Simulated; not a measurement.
# ZnSnSb2: relaxation and properties, part 2 of 2

Aim: for ZnSnSb2, relax cell and atoms.

DFT PBE, scalar-relativistic, plane waves, PAW. Earlier steps stand in the parts before.

**3. The relaxation**

Input file input.yaml:

```yaml
crystal:
  lattice:
    - [-3.1561785708, 3.1561785708, 6.3430764021]
    - [3.1561785708, -3.1561785708, 6.3430764021]
    - [3.1561785708, 3.1561785708, -6.3430764021]
  atoms:
    - { symbol: Zn, position: [0.0, 0.0, 0.0] }
    - { symbol: Zn, position: [0.75, 0.25, 0.5] }
    - { symbol: Sn, position: [0.5, 0.5, 0.0] }
    - { symbol: Sn, position: [0.25, 0.75, 0.5] }
    - { symbol: Sb, position: [0.65081975, 0.625, 0.52581975] }
    - { symbol: Sb, position: [0.375, 0.90081975, 0.02581975] }
    - { symbol: Sb, position: [0.875, 0.34918025, 0.97418025] }
    - { symbol: Sb, position: [0.09918025, 0.125, 0.47418025] }
basis:
  ecutwfc: 420
kpoints:
  mp_grid: { grid: [8, 8, 8] }
hamiltonian:
  xc: pbe
scf:
  occupations: { method: gaussian, width: 0.1 }
output:
  forces: true
  stress: true
  eigenvalues: true
relax:
  adjacent_minimum: "off"
  f_tol: 0.005
  max_steps: 80
  cell: { stress_tol: 0.05 }
```

Started as:

```
$ dft run input.yaml --threads 2 --pin off --max-ram 5120MiB --backend cpu --events-out ev --progress --plain --runs-dir out
```

Standard output:

```text
Warning: RAYON_NUM_THREADS=2 ignored (pool sized by the plan → 2); use --threads N
Engine: dft, x86_64-unknown-linux-gnu
Pseudopotentials: kind: paw
Pseudopotential: Zn, paw, valence charge 12, recommended cutoff 420 eV (normal), Zn.paw
Pseudopotential: Sn, paw, valence charge 14, recommended cutoff 420 eV (normal), Sn.paw
Pseudopotential: Sb, paw, valence charge 15, recommended cutoff 420 eV (normal), Sb.paw
Functional definition: PBE
  parameter kappa = 0.804
  parameter beta = 0.06672455060314922
  exchange = pbe_x(kappa = kappa, mu = beta*pi^2/3)
  correlation = pbe_c(beta = beta)
Crystal: 8 atoms, lattice volume = 252.745 Å³
Basis set: ecut = 420 eV, 4941 PW (Γ), exchange–correlation on 108×108×108 points (8 copies of the dense FFT grid, shifted against one another)
Bands: 68, of which v1, the nominal top of the filled ones, is band 56 counted from 1 (55 counted from 0)
Symmetry: 8 space group operations
Space group: I-42d (ITA 122), of the structure as read, at distance tolerance 6.3e-5 Å
k-points: 59 of 512 (time reversal used)
Non-local potential: Zn, projectors of the file, l = 0: 2, l = 1: 2, l = 2: 3, l = 3: 1
Non-local potential: Sn, projectors of the file, l = 0: 2, l = 1: 2, l = 2: 2, l = 3: 2
Non-local potential: Sb, projectors of the file, l = 0: 2, l = 1: 2, l = 2: 2, l = 3: 2
PAW form: soft (Blöchl's): semilocal exchange-correlation on the pseudo side does not see the compensation charge
PAW one-centre angular grid: Zn, 590 points (default); XC on 64 Gauss nodes
PAW one-centre angular grid: Sn, 590 points (default); XC on 64 Gauss nodes
PAW one-centre angular grid: Sb, 590 points (default); XC on 64 Gauss nodes
Initial density: superposition of atomic densities (neutral atoms: chi_scale 0, normalization atom), corrected by the library's trained network
Initial wavefunctions: pseudopotential atomic-orbital guess
Functional: x = pbe(κ = 0.804, μ = 0.2195149727645171), c = pbe(β = 0.06672455060314922)
SCF iter   1: F=—  HF=-44624.919431 eV  |F-HF|=—  |Δ(HF+E_count)|=         —  Δρ=9.59e-4  dr2=2.44e-3  ethr=1.77e-3  ⟨swp⟩=7.9  Hψ=17147  notcnv=0  defer=3
preconditioner: auto → Resta (q_TF=auto, 2.382 Å⁻¹)  ε∞=4.7  [insulator: Δε(μ)=0.187 eV  Ē_g=8.788 eV  σ=0.100 eV  W_gap=0.72  n_scr=60 (ndim 8)  ℏωp=16.8 eV  f_vac=0.091  D(μ)=0.10/eV (n_scr^D=0)  ε∞_Penn≈4.7]
SCF iter   2: F=—  HF=-44624.915865 eV  |F-HF|=—  |Δ(HF+E_count)|=   3.57e-3  Δρ=5.33e-4  dr2=1.22e-3  ethr=2.18e-6  ⟨swp⟩=2.9  Hψ=8131  notcnv=0  defer=4
SCF iter   3: F=—  HF=-44624.915817 eV  |F-HF|=—  |Δ(HF+E_count)|=   4.77e-5  Δρ=3.00e-4  dr2=3.16e-4  ethr=1.09e-6  ⟨swp⟩=3.0  Hψ=7019  notcnv=0  defer=4
SCF iter   4: F=—  HF=-44624.915943 eV  |F-HF|=—  |Δ(HF+E_count)|=   1.26e-4  Δρ=2.50e-4  dr2=1.06e-4  ethr=2.82e-7  ⟨swp⟩=3.0  Hψ=7074  notcnv=0  defer=4
SCF iter   5: F=—  HF=-44624.915923 eV  |F-HF|=—  |Δ(HF+E_count)|=   1.98e-5  Δρ=9.26e-5  dr2=2.55e-5  ethr=9.48e-8  ⟨swp⟩=2.0  Hψ=5123  notcnv=0  defer=4
SCF iter   6: F=—  HF=-44624.915966 eV  |F-HF|=—  |Δ(HF+E_count)|=   4.35e-5  Δρ=3.06e-5  dr2=3.30e-6  ethr=2.27e-8  ⟨swp⟩=2.0  Hψ=5839  notcnv=0  defer=4
SCF iter   7: F=-44624.915968 eV  HF=-44624.915967 eV  |F-HF|=9.59e-8  |Δ(HF+E_count)|=   1.16e-6  Δρ=4.35e-6  dr2=6.73e-8  ethr=8.93e-11  ⟨swp⟩=9.2  Hψ=21644  notcnv=0
SCF 1 converged in 7 iterations: F = -44624.915968 eV  dr2 = 6.73e-8
relax step   1: F+E_penalty+E_count = -44624.91596752 eV  Δ(F+E_penalty+E_count) = +0.000e0 eV  max|allowed force component| = 6.772e-2 eV/Å  Δτ_max = 0.0000 Å  P = +1.549 GPa  Ω = 252.745 Å³  (7 SCF iters, dr2 threshold 1.00e-7 eV, accepted)
Crystal: 8 atoms, lattice volume = 267.310 Å³
Basis set: ecut = 420 eV, 5245 PW (Γ), exchange–correlation on 108×108×108 points (8 copies of the dense FFT grid, shifted against one another)
Initial density: handed on by an earlier stage of this run
Initial wavefunctions: those handed on with the density
iter 1 solved again at ethr=9.75e-6 eV; its pass at ethr=3.10e-3 eV (dr2=1.09e-2 eV) is discarded
SCF iter   1: F=—  HF=-44624.926544 eV  |F-HF|=—  |Δ(HF+E_count)|=         —  Δρ=1.86e-3  dr2=1.00e-2  ethr=9.75e-6  ⟨swp⟩=2.6  Hψ=22362  notcnv=0
preconditioner: auto → Kerker (q_TF=auto, 2.360 Å⁻¹)  [metal: Δε(μ)=0.079 eV  Ē_g=8.556 eV  σ=0.100 eV  W_gap=0.41  n_scr=60 (ndim 8)  ℏωp=16.4 eV  f_vac=0.114  D(μ)=0.22/eV (n_scr^D=0)]
SCF iter   2: F=—  HF=-44624.926506 eV  |F-HF|=—  |Δ(HF+E_count)|=   3.81e-5  Δρ=1.13e-3  dr2=5.10e-3  ethr=8.97e-6  ⟨swp⟩=2.0  Hψ=4450  notcnv=0
SCF iter   3: F=—  HF=-44624.927402 eV  |F-HF|=—  |Δ(HF+E_count)|=   8.96e-4  Δρ=9.02e-4  dr2=1.65e-3  ethr=4.56e-6  ⟨swp⟩=2.0  Hψ=5311  notcnv=0
SCF iter   4: F=—  HF=-44624.926864 eV  |F-HF|=—  |Δ(HF+E_count)|=   5.38e-4  Δρ=2.75e-4  dr2=3.41e-4  ethr=1.47e-6  ⟨swp⟩=2.0  Hψ=5332  notcnv=0
SCF iter   5: F=—  HF=-44624.927199 eV  |F-HF|=—  |Δ(HF+E_count)|=   3.35e-4  Δρ=7.80e-5  dr2=3.05e-5  ethr=3.05e-7  ⟨swp⟩=2.0  Hψ=5550  notcnv=0
SCF iter   6: F=—  HF=-44624.927244 eV  |F-HF|=—  |Δ(HF+E_count)|=   4.48e-5  Δρ=4.27e-5  dr2=4.03e-6  ethr=2.73e-8  ⟨swp⟩=2.0  Hψ=6140  notcnv=0
SCF iter   7: F=-44624.927253 eV  HF=-44624.927253 eV  |F-HF|=1.86e-7  |Δ(HF+E_count)|=   8.93e-6  Δρ=9.69e-6  dr2=3.17e-7  ethr=7.14e-10  ⟨swp⟩=5.0  Hψ=18803  notcnv=0
SCF 2 converged in 7 iterations: F = -44624.927253 eV  dr2 = 3.17e-7
relax step   2: F+E_penalty+E_count = -44624.92725296 eV  Δ(F+E_penalty+E_count) = -1.129e-2 eV  max|allowed force component| = 1.926e-1 eV/Å  Δτ_max = 0.0269 Å  P = -0.921 GPa  Ω = 267.310 Å³  energy of the carried Pulay correction = -3.400e-3 eV  (7 SCF iters, dr2 threshold 8.00e-7 eV, accepted)
Crystal: 8 atoms, lattice volume = 262.110 Å³
Basis set: ecut = 420 eV, 5053 PW (Γ), exchange–correlation on 108×108×108 points (8 copies of the dense FFT grid, shifted against one another)
iter 1 solved again at ethr=1.90e-6 eV; its pass at ethr=3.10e-3 eV (dr2=2.12e-3 eV) is discarded
SCF iter   1: F=—  HF=-44624.955050 eV  |F-HF|=—  |Δ(HF+E_count)|=         —  Δρ=9.83e-4  dr2=1.90e-3  ethr=1.90e-6  ⟨swp⟩=2.8  Hψ=19988  notcnv=0
preconditioner: auto → Resta (q_TF=auto, 2.368 Å⁻¹)  ε∞=4.7  [insulator: Δε(μ)=0.143 eV  Ē_g=8.640 eV  σ=0.100 eV  W_gap=0.64  n_scr=60 (ndim 8)  ℏωp=16.5 eV  f_vac=0.095  D(μ)=0.14/eV (n_scr^D=0)  ε∞_Penn≈4.7]
SCF iter   2: F=—  HF=-44624.955060 eV  |F-HF|=—  |Δ(HF+E_count)|=   1.07e-5  Δρ=5.85e-4  dr2=7.30e-4  ethr=1.70e-6  ⟨swp⟩=1.0  Hψ=4012  notcnv=0
SCF iter   3: F=—  HF=-44624.955186 eV  |F-HF|=—  |Δ(HF+E_count)|=   1.26e-4  Δρ=7.03e-5  dr2=2.14e-5  ethr=6.52e-7  ⟨swp⟩=2.0  Hψ=5509  notcnv=0
SCF iter   4: F=—  HF=-44624.955207 eV  |F-HF|=—  |Δ(HF+E_count)|=   2.10e-5  Δρ=2.65e-5  dr2=3.29e-6  ethr=1.91e-8  ⟨swp⟩=2.0  Hψ=5853  notcnv=0
SCF iter   5: F=-44624.955212 eV  HF=-44624.955212 eV  |F-HF|=1.25e-7  |Δ(HF+E_count)|=   5.03e-6  Δρ=1.63e-5  dr2=5.41e-7  ethr=7.14e-10  ⟨swp⟩=7.9  Hψ=18440  notcnv=0
SCF 3 converged in 5 iterations: F = -44624.955212 eV  dr2 = 5.41e-7
relax step   3: F+E_penalty+E_count = -44624.95521211 eV  Δ(F+E_penalty+E_count) = -2.796e-2 eV  max|allowed force component| = 5.403e-3 eV/Å  Δτ_max = 0.0259 Å  P = -0.078 GPa  Ω = 262.110 Å³  energy of the carried Pulay correction = -2.208e-3 eV  (5 SCF iters, dr2 threshold 8.00e-7 eV, accepted)
Crystal: 8 atoms, lattice volume = 261.505 Å³
Basis set: ecut = 420 eV, 5045 PW (Γ), exchange–correlation on 108×108×108 points (8 copies of the dense FFT grid, shifted against one another)
iter 1 solved again at ethr=5.88e-8 eV; its pass at ethr=3.10e-3 eV (dr2=6.58e-5 eV) is discarded
SCF iter   1: F=—  HF=-44624.955469 eV  |F-HF|=—  |Δ(HF+E_count)|=         —  Δρ=1.22e-4  dr2=3.25e-5  ethr=5.88e-8  ⟨swp⟩=3.0  Hψ=18958  notcnv=0
preconditioner: auto → Resta (q_TF=auto, 2.369 Å⁻¹)  ε∞=4.7  [insulator: Δε(μ)=0.143 eV  Ē_g=8.648 eV  σ=0.100 eV  W_gap=0.64  n_scr=60 (ndim 8)  ℏωp=16.6 eV  f_vac=0.097  D(μ)=0.14/eV (n_scr^D=0)  ε∞_Penn≈4.7]
SCF iter   2: F=—  HF=-44624.955474 eV  |F-HF|=—  |Δ(HF+E_count)|=   5.23e-6  Δρ=5.18e-5  dr2=1.06e-5  ethr=2.90e-8  ⟨swp⟩=2.0  Hψ=4682  notcnv=0
SCF iter   3: F=—  HF=-44624.955504 eV  |F-HF|=—  |Δ(HF+E_count)|=   3.00e-5  Δρ=4.59e-5  dr2=4.16e-6  ethr=9.43e-9  ⟨swp⟩=2.0  Hψ=5327  notcnv=0
SCF iter   4: F=—  HF=-44624.955504 eV  |F-HF|=—  |Δ(HF+E_count)|=   8.64e-8  Δρ=9.28e-6  dr2=4.02e-7  ethr=3.71e-9  ⟨swp⟩=2.0  Hψ=5221  notcnv=0
SCF iter   5: F=—  HF=-44624.955505 eV  |F-HF|=—  |Δ(HF+E_count)|=   4.31e-7  Δρ=3.07e-6  dr2=3.77e-8  ethr=3.59e-10  ⟨swp⟩=2.0  Hψ=5550  notcnv=0
SCF iter   6: F=-44624.955505 eV  HF=-44624.955505 eV  |F-HF|=5.07e-9  |Δ(HF+E_count)|=   5.04e-8  Δρ=9.43e-7  dr2=2.06e-9  ethr=2.23e-11  ⟨swp⟩=6.0  Hψ=15537  notcnv=0
SCF 4 converged in 6 iterations: F = -44624.955505 eV  dr2 = 2.06e-9
relax step   4: F+E_penalty+E_count = -44624.95550478 eV  Δ(F+E_penalty+E_count) = -2.927e-4 eV  max|allowed force component| = 2.007e-3 eV/Å  Δτ_max = 0.0014 Å  P = +0.011 GPa  Ω = 261.505 Å³  energy of the carried Pulay correction = -2.068e-3 eV  (6 SCF iters, dr2 threshold 2.50e-8 eV, accepted)
Initial wavefunctions: pseudopotential atomic-orbital guess (no wavefunctions were taken with the density)
iter 1 solved again at ethr=6.94e-7 eV; its pass at ethr=3.10e-3 eV (dr2=7.78e-4 eV) is discarded
SCF iter   1: F=—  HF=-44624.953896 eV  |F-HF|=—  |Δ(HF+E_count)|=         —  Δρ=2.03e-4  dr2=3.27e-6  ethr=6.94e-7  ⟨swp⟩=3.0  Hψ=25534  notcnv=0
preconditioner: auto → Resta (q_TF=auto, 2.369 Å⁻¹)  ε∞=4.7  [insulator: Δε(μ)=0.144 eV  Ē_g=8.648 eV  σ=0.100 eV  W_gap=0.64  n_scr=60 (ndim 8)  ℏωp=16.6 eV  f_vac=0.098  D(μ)=0.14/eV (n_scr^D=0)  ε∞_Penn≈4.7]
SCF iter   2: F=—  HF=-44624.956571 eV  |F-HF|=—  |Δ(HF+E_count)|=   2.68e-3  Δρ=1.08e-4  dr2=2.52e-6  ethr=2.92e-9  ⟨swp⟩=2.7  Hψ=6228  notcnv=0
SCF iter   3: F=—  HF=-44624.957340 eV  |F-HF|=—  |Δ(HF+E_count)|=   7.69e-4  Δρ=4.08e-5  dr2=1.19e-7  ethr=2.25e-9  ⟨swp⟩=2.0  Hψ=5482  notcnv=0
SCF iter   4: F=—  HF=-44624.957484 eV  |F-HF|=—  |Δ(HF+E_count)|=   1.44e-4  Δρ=2.30e-6  dr2=8.42e-9  ethr=1.07e-10  ⟨swp⟩=2.0  Hψ=5550  notcnv=0
SCF iter   5: F=—  HF=-44624.957484 eV  |F-HF|=—  |Δ(HF+E_count)|=   8.70e-8  Δρ=1.20e-6  dr2=2.18e-9  ethr=7.52e-12  ⟨swp⟩=2.0  Hψ=6090  notcnv=0
SCF iter   6: F=—  HF=-44624.957485 eV  |F-HF|=—  |Δ(HF+E_count)|=   3.62e-8  Δρ=6.20e-7  dr2=4.95e-10  ethr=1.95e-12  ⟨swp⟩=2.0  Hψ=5395  notcnv=0
SCF iter   7: F=-44624.957485 eV  HF=-44624.957485 eV  |F-HF|=1.60e-10  |Δ(HF+E_count)|=   2.60e-8  Δρ=1.48e-7  dr2=7.42e-11  ethr=1.00e-12  ⟨swp⟩=4.4  Hψ=14612  notcnv=0
SCF 5 converged in 7 iterations: F = -44624.957485 eV  dr2 = 7.42e-11
relax step   5: F+E_penalty+E_count = -44624.95748455 eV  Δ(F+E_penalty+E_count) = -1.980e-3 eV  max|allowed force component| = 2.026e-3 eV/Å  Δτ_max = 0.0000 Å  P = +0.007 GPa  Ω = 261.505 Å³  stress off target by 1.13e-2 GPa  SCF on the basis re-selected at this cell (its energy is not comparable with the rows above)  (7 SCF iters)
basis re-selected at this cell: Δ(F+E_penalty+E_count) = -1.980e-3 eV, ΔP = -0.004 GPa vs the last step (what re-selecting the basis moved, of the pressure what is left beyond the Pulay correction that the steps carried, after the strain that the cell walked since its last selection, with what the two solves' SCF thresholds leave and, on support functions, any second-order correction that the steps lacked; it is no measure of the basis error at this ecutwfc). This SCF's stress stands 1.13e-2 GPa from its target on what of the cell is left free (relax.cell.stress_tol is 5.00e-2 GPa) and its largest allowed force component is 2.03e-3 eV/Å (relax.f_tol is 5.00e-3 eV/Å): within both
SCF converged after 7 iterations
Free energy (F): -44624.957485 eV
Harris-Foulkes:  -44624.957485 eV  (|F-HF|=1.60e-10)
Internal energy: -44624.956787 eV  (E = F + TS)
E sigma→0 (E₀):  -44624.957136 eV
Entropy (-TS):   -0.000698 eV (-0.087 meV/atom)
Fermi energy:    7.155012 eV
--- Per-component energies (eV) ---
  E_band       = -1080.350852
  E_kinetic    = 1461.314171
  E_local      = -13639.778442  (includes V_loc(G=0)·N_el)
  E_nonlocal   = 2610.943969
  E_hartree    = 6325.821003
  E_xc         = -1589.731600
  E_vxc        = -676.514621  (∫ρ·V_xc dr)
  E_paw        = -30232.989761  (= ΣΔE_a)
  E_vpaw       = -3487.957523  (= ΣTr[D̂ρ^β])
  E_aug_tail   = -0.000732  (compensation charges beyond the density's cutoff)
  E_ewald      = -9560.535395
  E_smearing   = -0.000698  (= −TS)
  E_closure    = 0.000000  (closes the sum)
  Σ components = -44624.957485   (vs F -44624.957485, Δ=0.00e0)
--- Forces (eV/Å), atoms counted from 1 ---
  atom   1  Zn    -0.00000000    -0.00000000     0.00000000
  atom   2  Zn    -0.00000000     0.00000000     0.00000000
  atom   3  Sn     0.00000000     0.00000000    -0.00000000
  atom   4  Sn    -0.00000000    -0.00000000    -0.00000000
  atom   5  Sb    -0.00000000    -0.00202606    -0.00000000
  atom   6  Sb    -0.00202606     0.00000000    -0.00000000
  atom   7  Sb     0.00202606     0.00000000    -0.00000000
  atom   8  Sb     0.00000000     0.00202606    -0.00000000
  max |Σ_I F_I| component: 3.47e-17 eV/Å
--- Stress (GPa, compression-positive) ---
        0.005194      -0.000000       0.000000
        0.000000       0.005194       0.000000
        0.000000      -0.000000       0.011252
  P = ⅓ Tr σ = 0.0072 GPa (0.072 kbar)
--- Band table (eV; the first three rows and the last of 59) ---
  k-point 0: bands = ["-21.7051", "-21.7051", "-21.7030", "-21.7030", "-21.7000", "-21.6991", "-21.6991", "-21.6990", "-21.6254", "-21.6244", "-21.6236", "-21.6236", "-21.6070", "-21.6057", "-21.6033", "-21.6033", "-21.5863", "-21.5862", "-21.5862", "-21.5861", "-14.6008", "-14.5988", "-14.5988", "-14.5934", "-14.5878", "-14.5878", "-14.5728", "-14.5714", "-14.5708", "-14.5681", "-3.9035", "-2.0412", "-2.0223", "-2.0223", "-0.5277", "0.0030", "0.0030", "0.0058", "0.0807", "0.0858", "0.1014", "0.1384", "0.2478", "0.2604", "0.2604", "0.6697", "2.1396", "4.0496", "4.0541", "4.0541", "4.0613", "4.8517", "4.8517", "6.7500", "7.1117", "7.1151", "7.1151", "7.8729", "8.2355", "9.4776", "9.4816", "9.4816", "10.7236", "10.8205", "10.9493", "10.9493", "11.5304", "11.5304"]
  k-point 1: bands = ["-21.7050", "-21.7049", "-21.7031", "-21.7031", "-21.7000", "-21.6992", "-21.6991", "-21.6990", "-21.6252", "-21.6244", "-21.6237", "-21.6237", "-21.6068", "-21.6056", "-21.6035", "-21.6035", "-21.5864", "-21.5862", "-21.5861", "-21.5861", "-14.6009", "-14.5989", "-14.5983", "-14.5933", "-14.5882", "-14.5881", "-14.5726", "-14.5714", "-14.5706", "-14.5682", "-3.8190", "-2.1526", "-2.1188", "-2.0355", "-0.4355", "-0.0271", "0.0032", "0.0067", "0.0868", "0.0879", "0.1009", "0.1151", "0.1828", "0.2537", "0.2773", "0.8406", "2.1831", "3.8352", "3.8444", "4.2567", "4.4952", "4.7995", "5.0017", "5.5996", "6.7394", "7.0571", "7.8730", "8.0535", "8.8270", "9.4996", "9.5218", "9.8606", "10.1666", "10.5078", "10.6007", "11.2313", "11.6830", "12.0572"]
  k-point 2: bands = ["-21.7047", "-21.7047", "-21.7034", "-21.7034", "-21.7000", "-21.6994", "-21.6990", "-21.6989", "-21.6249", "-21.6243", "-21.6239", "-21.6239", "-21.6062", "-21.6052", "-21.6040", "-21.6039", "-21.5864", "-21.5862", "-21.5861", "-21.5861", "-14.6008", "-14.5991", "-14.5970", "-14.5930", "-14.5893", "-14.5888", "-14.5723", "-14.5714", "-14.5703", "-14.5685", "-3.5777", "-2.4110", "-2.3177", "-2.0686", "-0.2492", "-0.0777", "0.0039", "0.0080", "0.0861", "0.0947", "0.0949", "0.0993", "0.1277", "0.2241", "0.3198", "0.9786", "2.1929", "3.7147", "4.1134", "4.3189", "4.3600", "4.8939", "5.3067", "5.4776", "5.9607", "6.8749", "8.1537", "8.2095", "9.2663", "9.4370", "9.8338", "10.0113", "10.2309", "10.3569", "10.8348", "11.4666", "12.1723", "12.3654"]
  k-point 58: bands = ["-21.7052", "-21.7052", "-21.7029", "-21.7029", "-21.6995", "-21.6995", "-21.6991", "-21.6991", "-21.6249", "-21.6249", "-21.6237", "-21.6237", "-21.6065", "-21.6065", "-21.6033", "-21.6033", "-21.5862", "-21.5862", "-21.5861", "-21.5861", "-14.6004", "-14.6004", "-14.5970", "-14.5970", "-14.5862", "-14.5862", "-14.5729", "-14.5729", "-14.5688", "-14.5688", "-3.2306", "-3.2306", "-2.0357", "-2.0357", "-0.1401", "-0.1401", "0.0146", "0.0146", "0.0669", "0.0669", "0.1134", "0.1134", "0.2155", "0.2155", "0.5470", "0.5470", "3.5890", "3.5890", "4.4971", "4.4971", "4.6789", "4.6789", "5.4939", "5.4939", "5.8555", "5.8555", "7.6502", "7.6502", "8.2570", "8.2570", "8.7093", "8.7093", "9.7341", "9.7341", "11.9274", "11.9274", "12.4086", "12.4086"]
--- Relaxed structure (4 steps of the walk, 4 accepted, 1 SCFs on fresh bases) ---
  F+E_penalty+E_count = -44624.95748455 eV   max|allowed force component| = 2.026e-3 eV/Å   (the final SCF, on the basis selected at the relaxed cell)
  cell:  # Å, volume = 261.5054 Å³
    - [-3.1923113141144004, 3.1923113141144004, 6.415200880045159]
    - [3.1923113141144004, -3.1923113141144004, 6.415200880045159]
    - [3.1923113141144004, 3.1923113141144004, -6.415200880045159]
  atoms:
    - { symbol: Zn, position: [6.440950750435498e-20, 7.299744183827281e-20, 1.3740694934262775e-19] }
    - { symbol: Zn, position: [0.7499999999999999, 0.24999999999999994, 0.49999999999999994] }
    - { symbol: Sn, position: [0.4999999999999999, 0.4999999999999999, 1.3740694934262895e-19] }
    - { symbol: Sn, position: [0.24999999999999994, 0.7499999999999999, 0.49999999999999994] }
    - { symbol: Sb, position: [0.651203860614489, 0.6249999999999998, 0.5262038606144891] }
    - { symbol: Sb, position: [0.3749999999999998, 0.901203860614489, 0.026203860614489177] }
    - { symbol: Sb, position: [0.8749999999999998, 0.3487961393855108, 0.9737961393855106] }
    - { symbol: Sb, position: [0.09879613938551081, 0.125, 0.4737961393855108] }
```

Wall time 4.8 min (2 threads of Intel Xeon Platinum 8259CL at 2.50GHz (Skylake/Cascade Lake), shared host); peak memory 1.2 GiB.

Step by step:

```
step  E - E(step 1) (eV/cell)  largest force component (eV/Å)  pressure (GPa)  volume (Å³)
   1                   0.0000                          0.0677            1.55       252.75
   2                  -0.0113                          0.1926           -0.92       267.31
   3                  -0.0392                          0.0054           -0.08       262.11
   4                  -0.0395                          0.0020            0.01       261.51
   5                  -0.0415                          0.0020            0.01       261.51
```

Step 1 is the start. Step 5 repeats the geometry before it on a plane-wave basis chosen anew for that cell, so its energy need not be comparable with the rows above.

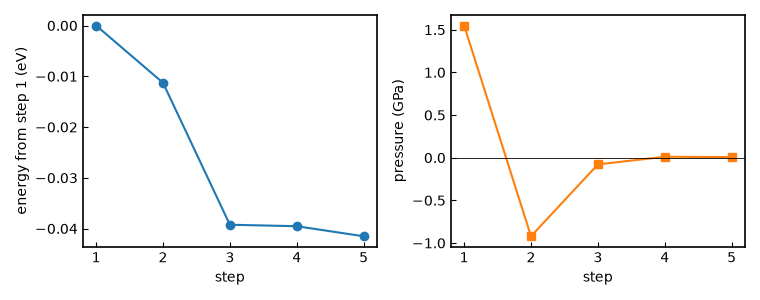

Energy and pressure along the relaxation.

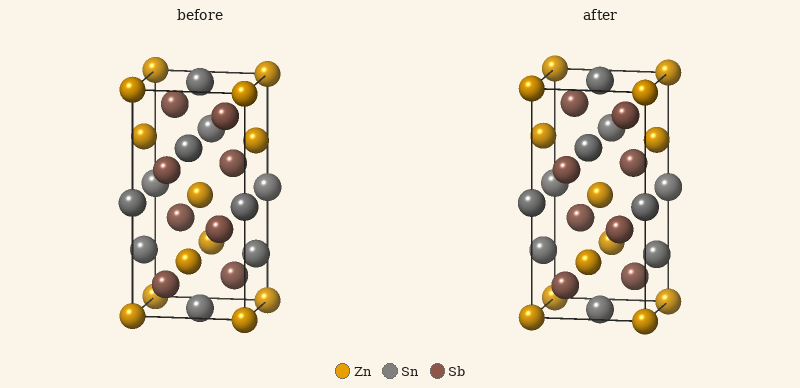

Before and after, at one scale.

Lengths and angles in the start's conventional setting:

|  | before | after | change |
| --- | --- | --- | --- |
| a (Å) | 6.312 | 6.385 | +1.1 % |
| b (Å) | 6.312 | 6.385 | +1.1 % |
| c (Å) | 12.686 | 12.830 | +1.1 % |
| volume (Å³/atom) | 31.59 | 32.69 | +3.5 % |
| shortest distance (Å) | 2.647 | 2.676 | +1.1 % |
| space group (0.01 Å) | I-42d | I-42d | same |

The run keeps the 8 symmetry operations of the start, so it could not have lowered the symmetry.

**4. Outcome**

This closing draws on all 2 parts. Changes of volume or cell count from the first structure of part 1.

| quantity | value |
| --- | --- |
| relaxed cell (conventional) | a = 6.385 Å, b = 6.385 Å, c = 12.830 Å, α = 90.00°, β = 90.00°, γ = 90.00° |
| space group (0.01 Å) | I-42d (No. 122) |
| volume | 32.69 Å³/atom |
| formation energy (elements from runs with the same settings, not shown) | -0.07 eV/atom |

**Reading.** Relaxation raised the volume by 3.5 %. The runs treat Sb without spin-orbit coupling.
